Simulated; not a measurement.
# La2O3: F on a O site, part 2 of 3

Aim: put F on a O site into a supercell of La2O3, relax it, and see where its spin, its levels and any extra charge sit.

DFT PBE, scalar-relativistic, plane waves, PAW. Earlier steps stand in the parts before.

### 4 The neutral defect

input.yaml

```yaml
crystal:
  lattice:
    - [-5.896167, 3.404153, 6.111954]
    - [5.896167, -3.404153, 6.111954]
    - [5.896167, 10.21246, -6.111953]
  atoms:
    - { symbol: La, position: [0.387703433, 0.5534406892, 0.1667164884], spin: 0.2 }
    - { symbol: La, position: [0.8782765994, 0.0436193723, 0.1667268011] }
    - { symbol: La, position: [0.7066180835, 0.3765048639, 0.331842316] }
    - { symbol: La, position: [0.21199425, 0.8739455716, 0.3345583882] }
    - { symbol: La, position: [0.044811406, 0.2105167655, 0.5013748197] }
    - { symbol: La, position: [0.5416248206, 0.709905862, 0.4989300839] }
    - { symbol: La, position: [0.3763149149, 0.0441415955, 0.6672415444] }
    - { symbol: La, position: [0.8758097176, 0.5436176799, 0.6662352275] }
    - { symbol: La, position: [0.7101460463, 0.8758867609, 0.8320737777] }
    - { symbol: La, position: [0.2093846975, 0.377706483, 0.8345269548] }
    - { symbol: La, position: [0.0441179579, 0.7060850766, -0.0011293916] }
    - { symbol: La, position: [0.5415078092, 0.2113484005, 0.0015678253] }
    - { symbol: La, position: [0.2914126029, 0.1106325759, 0.166706946], spin: 0.2 }
    - { symbol: La, position: [0.7934850991, 0.6243262678, 0.1667327798] }
    - { symbol: La, position: [0.6271083008, 0.9586199616, 0.3342317453] }
    - { symbol: La, position: [0.1181783226, 0.4593727409, 0.3412141021], spin: 0.2 }
    - { symbol: La, position: [0.9566537743, 0.7910119341, 0.5019987297] }
    - { symbol: La, position: [0.4552147874, 0.2896619982, 0.4992321721] }
    - { symbol: La, position: [0.2902087217, 0.6242067515, 0.668295967] }
    - { symbol: La, position: [0.7886523818, 0.1226423995, 0.6651666301] }
    - { symbol: La, position: [0.6214095104, 0.455725624, 0.831446414] }
    - { symbol: La, position: [0.1227440485, 0.9571206955, 0.8342118355] }
    - { symbol: La, position: [0.9436904298, 0.284891025, -0.0077895254], spin: 0.2 }
    - { symbol: La, position: [0.4596084107, 0.7910834182, -0.0008043125] }
    - { symbol: F, position: [0.1756644749, 0.3428000173, 0.1667188581], spin: 0.2 }
    - { symbol: O, position: [0.6794308787, 0.8438687739, 0.1667319255] }
    - { symbol: O, position: [0.5107449859, 0.1762815972, 0.3331512727] }
    - { symbol: O, position: [0.0107300535, 0.6786435392, 0.3351096904] }
    - { symbol: O, position: [0.8459750898, 0.0114469033, 0.5002251392] }
    - { symbol: O, position: [0.3432351173, 0.5109713851, 0.5011733905] }
    - { symbol: O, position: [0.1772247022, 0.8446580563, 0.6680188217] }
    - { symbol: O, position: [0.6758776116, 0.3433155824, 0.6653546486] }
    - { symbol: O, position: [0.5124973983, 0.6778969207, 0.8332066814] }
    - { symbol: O, position: [0.0088378578, 0.1764571618, 0.8322715197] }
    - { symbol: O, position: [0.8423520448, 0.5102828553, -0.0016100878] }
    - { symbol: O, position: [0.3443637868, 0.0098586228, 0.0003072588] }
    - { symbol: O, position: [0.4801210272, 0.3221896625, 0.1667166514] }
    - { symbol: O, position: [0.9933380144, 0.8227303182, 0.1667392673] }
    - { symbol: O, position: [0.825065364, 0.159342587, 0.3342055161] }
    - { symbol: O, position: [0.3179727174, 0.6475518177, 0.3293507177] }
    - { symbol: O, position: [0.1578372436, 0.9905467379, 0.5002006863] }
    - { symbol: O, position: [0.6554805254, 0.489295098, 0.4987537347] }
    - { symbol: O, position: [0.4897025222, 0.8243898127, 0.6669161167] }
    - { symbol: O, position: [0.9894609282, 0.3241314239, 0.6664445699] }
    - { symbol: O, position: [0.8242988196, 0.6570921453, 0.8332253401] }
    - { symbol: O, position: [0.3233869692, 0.1573026006, 0.8346919973] }
    - { symbol: O, position: [0.1553357235, 0.4849205741, 0.004132046] }
    - { symbol: O, position: [0.657620059, 0.991871298, -0.0007127179] }
    - { symbol: O, position: [0.0048291234, 0.0082013172, 0.0041704216] }
    - { symbol: O, position: [0.4989423884, 0.5021649988, 0.0028883749] }
    - { symbol: O, position: [0.3370615678, 0.8358365915, 0.1667174283] }
    - { symbol: O, position: [0.8367281439, 0.3353336331, 0.1667571479] }
    - { symbol: O, position: [0.6628327854, 0.6659869313, 0.3305767666] }
    - { symbol: O, position: [0.1674018169, 0.1708158374, 0.3292614089] }
    - { symbol: O, position: [0.0034458841, 0.5024998703, 0.4979736946] }
    - { symbol: O, position: [0.4994893107, -0.0042962152, 0.497494388] }
    - { symbol: O, position: [0.3338287984, 0.3338737959, 0.6678019867] }
    - { symbol: O, position: [0.832727425, 0.8328140879, 0.6656097187] }
    - { symbol: O, position: [0.6721418096, 0.1712327691, 0.8354827393] }
    - { symbol: O, position: [0.1686858821, 0.6649051489, 0.8358981879] }
magnetization:
  spin_polarized: true
basis:
  ecutwfc: 420
  fft_grid_basis: typed
kpoints:
  mp_grid: { grid: [2, 2, 2] }
hamiltonian:
  xc: pbe
  pseudopotentials: { kind: paw }
scf:
  occupations: { method: gaussian, width: 0.05 }
output:
  forces: true
  stress: false
  eigenvalues: true
  bader: true
  write_density: true
  volumetric_format: npy
  populations: true
```

Run with:

```sh
> dft run input.yaml --threads 8 --pin off --max-ram 16384MiB --backend cpu --events-out ev --progress --plain --runs-dir out
```

Log:

```text
Warning: RAYON_NUM_THREADS=8 ignored (pool sized by the plan → 8); use --threads N
La: projections on atomic orbitals take those of the free atom [Kr 4d10] 4f0 5s2 5p6 5d1 6s2, of charge +0.00 (hamiltonian.pseudopotentials.projection_atoms); the dataset's partial waves leave at most 1.9e-5 of an orbital's norm unspanned inside its sphere
[... 10 set-up lines as earlier in the session ...]
Crystal: 60 atoms, lattice volume = 981.407 Å³
Basis set: ecut = 420 eV, 19233 PW (Γ), exchange–correlation on 128×128×180 points (8 copies of the dense FFT grid, shifted against one another)
Bands: 301, of which v1, the nominal top of the filled ones, is band 241 counted from 1 (240 counted from 0)
[... 2 set-up lines as earlier in the session ...]
Magnetic group: BNS 1.1 (UNI 1), of the structure as read, at distance tolerance 9.9e-5 Å
k-points: 8
[... 7 set-up lines as earlier in the session ...]
Initial density: superposition of atomic densities (chi_scale 0.1, normalization cell, long waves kept (reshape's long-wave potential 0.35 eV rms))
Starting moments: Σ|m| = 1 μB on 5 of 60 sites
[... 2 set-up lines as earlier in the session ...]
SCF iter   1: F=—  HF=-170748.586744 eV  |F-HF|=—  |Δ(HF+E_count)|=         —  Δρ=6.90e-2 (↑6.62e-2 ↓6.90e-2)  dr2=2.89e2  dr2_m=8.03e-2  M=0.041 μB ∫|m|=1.243 μB  β_m=0.30  ethr=3.10e-3  ⟨swp⟩=5.0  Hψ=20024  notcnv=0
Mixer restart at iter 1: flushing history
preconditioner: auto → Kerker (q_TF=auto, 2.423 Å⁻¹)  [metal: Δε(μ)=0.017 eV  Ē_g=11.490 eV  σ=0.050 eV  W_gap=0.19  n_scr=236 (ndim 8)  ℏωp=24.7 eV  f_vac=0.000  D(μ)=19.62/eV (n_scr^D=112)]
spin=Collinear: Kerker preconditioning applied to the charge; magnetization (m = ρ↑ − ρ↓) channel mixes plain (no charge-response kernel on spin).
SCF iter   2: F=—  HF=-170775.973582 eV  |F-HF|=—  |Δ(HF+E_count)|=    2.74e1  Δρ=2.05e-2 (↑1.86e-2 ↓2.05e-2)  dr2=2.27e1  dr2_m=9.99e-2  M=-0.004 μB ∫|m|=0.098 μB  β_m=0.30  ethr=3.10e-3  ⟨swp⟩=7.6  Hψ=21730  notcnv=0  defer=627
[... 14 lines left out ...]
SCF iter  17: F=—  HF=-170784.483243 eV  |F-HF|=—  |Δ(HF+E_count)|=   1.14e-7  Δρ=3.12e-6 (↑3.12e-6 ↓3.08e-6)  dr2=7.41e-7  dr2_m=1.58e-11  M=-0.000 μB ∫|m|=0.000 μB  β_m=0.81  ethr=5.39e-10  ⟨swp⟩=2.4  Hψ=8306  notcnv=0  defer=780
SCF iter  18: F=—  HF=-170784.483243 eV  |F-HF|=—  |Δ(HF+E_count)|=   5.72e-8  Δρ=1.67e-6 (↑1.66e-6 ↓1.67e-6)  dr2=1.57e-7  dr2_m=1.65e-11  M=0.000 μB ∫|m|=0.000 μB  β_m=0.77  ethr=1.54e-10  ⟨swp⟩=2.1  Hψ=8296  notcnv=0  defer=780
SCF iter  19: F=-170784.483243 eV  HF=-170784.483243 eV  |F-HF|=2.01e-8  |Δ(HF+E_count)|=   8.47e-9  Δρ=7.64e-7 (↑7.62e-7 ↓7.64e-7)  dr2=3.57e-8  dr2_m=3.96e-12  M=0.000 μB ∫|m|=0.000 μB  ethr=2.08e-11  ⟨swp⟩=31.5  Hψ=41625  notcnv=0
SCF 1 converged in 19 iterations: F = -170784.483243 eV  dr2 = 3.57e-8
WARN: the starting moments were not kept: the SCF closed with an absolute magnetisation of 2.0e-6 μB, where they sum to 1 μB in size (5 sites). That is at most 0.1 of that sum. Measured as dr2_m measures the in/out step, that magnetisation stands 3.3e-13 eV from none, at or under the dr2_threshold of 1.0e-7 eV: it is no larger than a step whose dr2_m would equal this threshold. The system may hold no moment; this SCF shows only that its start led to no more than that. To try another start: raise the starting moments (crystal.atoms[].spin, magnetization.per_species, magnetization.initial_magnetization, or on a non-collinear deck that types none of these the spinor_matrix: blocks that start its atoms; where the total moment is fixed, keep their sum and leave initial_magnetization as it is; typed ones take the place of any that the run laid by itself, positive ones on a crystal's lanthanoids without a Hubbard term where scf.initial_density.shell_occupations: [] is typed) or, if the notice of its spin-set hold's release reads "site moments contracting" or "site moments show no strong build", lengthen the hold (scf.mixing.spin_hold: { on: { confirm: 4 } }). Each may lead to a state that holds a moment. A second SCF, from the converged charge density, with the starting moments and any scf.initial_density.shell_occupations laid on it anew, would have followed, and was not run: the deck does not ask for one (magnetization.retry_lost_moments is false, the default). To let it run, set magnetization.retry_lost_moments: true and run the deck again, where that key's refused combinations let it; where memory then withholds it, that run's warning says so.
SCF converged after 19 iterations
Magnetization: 0.0000 μB (240.5000 up, 240.5000 down)
Absolute magnetization: 0.0000 μB (∫|ρ↑−ρ↓|, with the PAW one-centre terms)
Spin contamination: 0.0000 ħ² per cell (⟨S²⟩ above its minimum at these occupations)
Per-site moments (μB) at R_I (Å): [(3.121357861982057e-8, 0.9740623424672059), (1.500761429326498e-8, 0.9789983190989751), (2.2752678728538752e-10, 0.9703489664709696), (4.902722370854928e-10, 0.9730831552317747), (-8.376600580468276e-10, 0.9707839586712366), (-5.070143921219662e-9, 0.9770021814611695), (3.447983678871487e-9, 0.9719943851518237), (3.3622200503071285e-9, 0.9719218407271598), (1.6879096365339187e-10, 0.9710962609332315), (-2.285552787487574e-9, 0.9768309174988098), (2.2816560229681054e-9, 0.9731681246930262), (3.254460721324658e-9, 0.9704224768875116), (2.8173802509295584e-8, 0.9648461976780996), (1.0399931955726784e-8, 0.9734154334107716), (3.9014868083494546e-9, 0.9697600151436266), (2.56370790305642e-8, 0.964004046148888), (2.6620285634397362e-9, 0.9715298136909114), (-2.9056020592011036e-9, 0.973337342319506), (4.025719618710372e-9, 0.9726801503383786), (3.876328856513633e-9, 0.9726943309302518), (5.069594894949372e-9, 0.971425352211454), (-6.781657136214625e-10, 0.9735451388883284), (2.8638667866702567e-8, 0.9640655190477919), (5.712354697769767e-9, 0.9697842996802161), (-1.2490699835879788e-7, 1.0202197022674309), (-9.386812852841957e-9, 0.9738998788673217), (3.2665636391170054e-9, 0.9649447354549705), (5.780703239527867e-9, 0.9649903348729874), (-5.016352116870517e-9, 0.9697600151436266), (5.432375755371296e-9, 0.964004046148888), (-5.137750318639648e-9, 0.9728117551196497), (-4.8304198149018365e-9, 0.9730048150585074), (-4.180260801016022e-9, 0.9697842996802161), (6.1964932770028865e-9, 0.9640655190477919), (5.7525502626313276e-9, 0.9649903034885153), (2.6348965343687094e-9, 0.9648461976780996), (3.883755460684562e-9, 0.9740623424672059), (-1.2956712683224985e-8, 0.9765875174509296), (-6.786569249086217e-9, 0.9764453963796588), (9.286600659642059e-9, 0.9779182477169662), (-6.31578825866076e-9, 0.9719943851518237), (-1.1005629353489032e-8, 0.9703489664709696), (-3.3014706468996886e-9, 0.9710962609332315), (-5.069307916635339e-9, 0.9707839586712366), (-6.831937849610662e-9, 0.9719218407271598), (-1.1251605846384292e-8, 0.9704224768875116), (1.1901070323944633e-8, 0.9779524014247758), (-6.660066810483116e-9, 0.9763899972202466), (-2.411086227641894e-8, 1.1039045919408783), (-2.157253721283053e-8, 1.077834402554743), (-4.7042342521526165e-9, 1.0694368826911387), (-2.3772102986369538e-8, 1.1200690170011918), (-1.966501561236636e-8, 1.078063098015534), (-2.3532694394450632e-8, 1.1038966842822386), (2.9187799493951247e-9, 1.0533229771206711), (-5.394717691668185e-9, 1.1090956340250309), (-1.2272395771264054e-8, 1.1109821378362223), (-1.1160136452845007e-8, 1.110790719067961), (-1.1062548152599897e-9, 1.05340467845767), (-6.99154198188143e-9, 1.1090527257790759)]
Free energy (F): -170784.483243 eV
Harris-Foulkes:  -170784.483243 eV  (|F-HF|=2.01e-8)
Internal energy: -170784.463838 eV  (E = F + TS)
E sigma→0 (E₀):  -170784.473540 eV
Entropy (-TS):   -0.019405 eV (-0.323 meV/atom)
Fermi energy:    13.561748 eV
--- Per-component energies (eV) ---
  E_band       = -94.084209
  E_kinetic    = 10988.359448
  E_local      = -18631.367903  (includes V_loc(G=0)·N_el)
  E_nonlocal   = 4068.877333
  E_hartree    = 6666.117850
  E_xc         = -6048.572310
  E_vxc        = -6993.568247  (∫ρ·V_xc dr)
  E_paw        = -135740.533191  (= ΣΔE_a)
  E_vpaw       = -2858.708641  (= ΣTr[D̂ρ^β])
  E_aug_tail   = 0.086143  (compensation charges beyond the density's cutoff)
  E_ewald      = -32087.431207
  E_smearing   = -0.019405  (= −TS)
  E_closure    = -0.000000  (closes the sum)
  Σ components = -170784.483243   (vs F -170784.483243, Δ=0.00e0)
--- Forces (eV/Å), atoms counted from 1 ---
  atom   1  La    -0.00085303     0.00068600     0.00643540
  atom   2  La     0.00360747    -0.00164142    -0.00595361
  atom   3  La     0.00042436     0.00090013    -0.00315044
  atom   4  La     0.00050039     0.00502570    -0.00308026
  atom   5  La     0.00213504     0.00359386    -0.00346590
  atom   6  La     0.00145514    -0.00093176    -0.00120141
  atom   7  La    -0.00112150    -0.00359718    -0.00184598
  atom   8  La     0.00115987     0.00149330    -0.00102320
  atom   9  La    -0.00214552    -0.00438732    -0.00389337
  atom  10  La     0.00065157    -0.00163378    -0.00040917
  atom  11  La    -0.00299983    -0.00179985    -0.00139120
  atom  12  La     0.00184382    -0.00058752    -0.00331461
  atom  13  La     0.00321750    -0.00113676     0.01656669
  atom  14  La     0.00249719    -0.00029096    -0.00214199
  atom  15  La    -0.00224605    -0.00116546    -0.00213574
  atom  16  La    -0.00283810    -0.00153372     0.01610591
  atom  17  La    -0.00116953     0.00002903    -0.00059284
  atom  18  La    -0.00188938     0.00048515     0.00136660
  atom  19  La     0.00057619    -0.00223095     0.00085072
  atom  20  La     0.00063613    -0.00025468     0.00078225
  atom  21  La     0.00011723    -0.00021135    -0.00165818
  atom  22  La    -0.00148743     0.00009151     0.00105496
  atom  23  La    -0.00009570     0.00449693     0.01496374
  atom  24  La     0.00129186     0.00350165    -0.00240725
  atom  25  F      0.00244032    -0.00188099    -0.02066353
  atom  26  O     -0.00463916     0.00193832     0.00843626
  atom  27  O      0.00337698    -0.00192868    -0.00286447
  atom  28  O      0.00178083     0.00237146    -0.00203427
  atom  29  O     -0.00162058     0.00234081     0.00220373
  atom  30  O     -0.00200681     0.00014715    -0.00389037
  atom  31  O      0.00053914    -0.00012328    -0.00034308
  atom  32  O      0.00082357     0.00110202    -0.00060506
  atom  33  O     -0.00243243     0.00101794     0.00329901
  atom  34  O      0.00153191     0.00081550    -0.00489710
  atom  35  O     -0.00140390    -0.00449026    -0.00210543
  atom  36  O      0.00402779    -0.00300700    -0.00377481
  atom  37  O     -0.00608145     0.00291602    -0.00425236
  atom  38  O      0.00367835    -0.00371256     0.00409445
  atom  39  O     -0.00530044    -0.00082876     0.00714309
  atom  40  O     -0.00435388    -0.00116456    -0.01250334
  atom  41  O      0.00085693    -0.00343051     0.00129303
  atom  42  O     -0.00022409    -0.00109162    -0.00040649
  atom  43  O      0.00063199     0.00169398     0.00109018
  atom  44  O      0.00050756     0.00069973     0.00106481
  atom  45  O      0.00375015     0.00233758     0.00098587
  atom  46  O     -0.00044243     0.00195695     0.00035240
  atom  47  O     -0.00201882     0.00355790    -0.01229923
  atom  48  O     -0.00366660     0.00405596     0.00726364
  atom  49  O     -0.00487799    -0.00534992     0.00407686
  atom  50  O      0.00023371     0.00189427     0.00027337
  atom  51  O      0.00468093    -0.00275861    -0.00094229
  atom  52  O      0.00447495    -0.00358955     0.00083401
  atom  53  O     -0.00153543    -0.00220992    -0.00048610
  atom  54  O      0.00226739     0.00692392     0.00248865
  atom  55  O     -0.00309868    -0.00214419     0.00187804
  atom  56  O      0.00184763    -0.00085546     0.00174845
  atom  57  O     -0.00014973    -0.00111036    -0.00007523
  atom  58  O      0.00092706     0.00170039    -0.00084213
  atom  59  O     -0.00022701     0.00361077     0.00272525
  atom  60  O      0.00242829    -0.00030036     0.00137545
  max |Σ_I F_I| component: 1.02e-4 eV/Å
--- Band table (eV; the first three rows and the last of 16) ---
[... 4 lines left out ...]
--- Löwdin populations: 60 sites ---
  site symbol       q [e]    m [muB]
     0     La     10.0994     0.0000
     1     La     10.1250     0.0000
     2     La     10.1186     0.0000
     3     La     10.1194     0.0000
     4     La     10.1223     0.0000
     5     La     10.1133    -0.0000
     6     La     10.1182     0.0000
     7     La     10.1182     0.0000
     8     La     10.1224     0.0000
     9     La     10.1136     0.0000
    10     La     10.1196     0.0000
    11     La     10.1188     0.0000
    12     La     10.0986     0.0000
    13     La     10.1259     0.0000
    14     La     10.1308     0.0000
    15     La     10.1006     0.0000
    16     La     10.1201     0.0000
    17     La     10.1150     0.0000
    18     La     10.1201     0.0000
    19     La     10.1201     0.0000
    20     La     10.1203     0.0000
    21     La     10.1152     0.0000
    22     La     10.1009     0.0000
    23     La     10.1310     0.0000
    24      F      7.3595    -0.0000
    25      O      6.5097    -0.0000
    26      O      6.4999     0.0000
    27      O      6.5003     0.0000
    28      O      6.5002    -0.0000
    29      O      6.5018     0.0000
    30      O      6.5065    -0.0000
    31      O      6.5065    -0.0000
    32      O      6.5002    -0.0000
    33      O      6.5017     0.0000
    34      O      6.5002     0.0000
    35      O      6.4998     0.0000
    36      O      6.5225     0.0000
    37      O      6.5126    -0.0000
    38      O      6.5119    -0.0000
    39      O      6.5252     0.0000
    40      O      6.5079    -0.0000
    41      O      6.5093    -0.0000
    42      O      6.5087    -0.0000
    43      O      6.5086    -0.0000
    44      O      6.5078    -0.0000
    45      O      6.5092    -0.0000
    46      O      6.5250     0.0000
    47      O      6.5118    -0.0000
    48      O      6.6809    -0.0000
    49      O      6.6685    -0.0000
    50      O      6.6594    -0.0000
    51      O      6.6820    -0.0000
    52      O      6.6685    -0.0000
    53      O      6.6809    -0.0000
    54      O      6.6615     0.0000
    55      O      6.6741    -0.0000
    56      O      6.6732    -0.0000
    57      O      6.6732    -0.0000
    58      O      6.6614    -0.0000
    59      O      6.6739    -0.0000
  spilling = 0.002263 (of n_electrons = 481.000000)
--- Bader charges: 60 sites ---
  site symbol  charge [e]  shift [e]    m [muB]
     0     La      2.0163     0.0003     0.0000
     1     La      1.9964     0.0003     0.0000
     2     La      1.9922     0.0003     0.0000
     3     La      1.9923     0.0003     0.0000
     4     La      1.9930     0.0003     0.0000
     5     La      1.9993     0.0003     0.0000
     6     La      1.9956     0.0003     0.0000
     7     La      1.9956     0.0003     0.0000
     8     La      1.9928     0.0003     0.0000
     9     La      1.9989     0.0003     0.0000
    10     La      1.9919     0.0003     0.0000
    11     La      1.9920     0.0003     0.0000
    12     La      2.0158     0.0002     0.0000
    13     La      1.9928     0.0003     0.0000
    14     La      1.9912     0.0003     0.0000
    15     La      2.0134     0.0002     0.0000
    16     La      1.9977     0.0003     0.0000
    17     La      1.9984     0.0003     0.0000
    18     La      1.9968     0.0003     0.0000
    19     La      1.9967     0.0003     0.0000
    20     La      1.9973     0.0003     0.0000
    21     La      1.9982     0.0003     0.0000
    22     La      2.0130     0.0002     0.0000
    23     La      1.9909     0.0003     0.0000
    24      F     -0.8174     0.0000     0.0000
    25      O     -1.3245     0.0003     0.0000
    26      O     -1.3206     0.0003     0.0000
    27      O     -1.3206     0.0003     0.0000
    28      O     -1.3215     0.0003     0.0000
    29      O     -1.3207     0.0003     0.0000
    30      O     -1.3231     0.0003     0.0000
    31      O     -1.3232     0.0003     0.0000
    32      O     -1.3216     0.0003     0.0000
    33      O     -1.3208     0.0003     0.0000
    34      O     -1.3207     0.0003     0.0000
    35      O     -1.3206     0.0003     0.0000
    36      O     -1.3270     0.0003     0.0000
    37      O     -1.3243     0.0003     0.0000
    38      O     -1.3247     0.0003     0.0000
    39      O     -1.3276     0.0003     0.0000
    40      O     -1.3234     0.0003     0.0000
    41      O     -1.3228     0.0003     0.0000
    42      O     -1.3233     0.0003     0.0000
    43      O     -1.3233     0.0003     0.0000
    44      O     -1.3235     0.0003     0.0000
    45      O     -1.3228     0.0003     0.0000
    46      O     -1.3276     0.0003     0.0000
    47      O     -1.3248     0.0003     0.0000
    48      O     -1.3945     0.0000     0.0000
    49      O     -1.3908     0.0000     0.0000
    50      O     -1.3900     0.0000     0.0000
    51      O     -1.3977     0.0000     0.0000
    52      O     -1.3908     0.0000     0.0000
    53      O     -1.3945     0.0000     0.0000
    54      O     -1.3886     0.0000     0.0000
    55      O     -1.3937     0.0000     0.0000
    56      O     -1.3925     0.0000     0.0000
    57      O     -1.3925     0.0000     0.0000
    58      O     -1.3888     0.0000     0.0000
    59      O     -1.3938     0.0000     0.0000
  estimated error of the sums over rays = 3.1e-4 e
```

Wall time 7.4 min (8 threads of Arm Neoverse N1, shared host); peak memory 13 GiB.

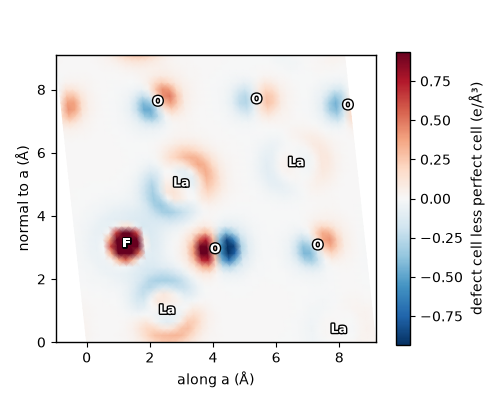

Density of the defect cell less that of the perfect one in a lattice plane of the grid's cell (edges 9.15 and 9.15 Å, at 0.167 of the third edge), which holds La and F and O; moved atoms show as pairs of gain and loss.

[end of part 2 of 3]
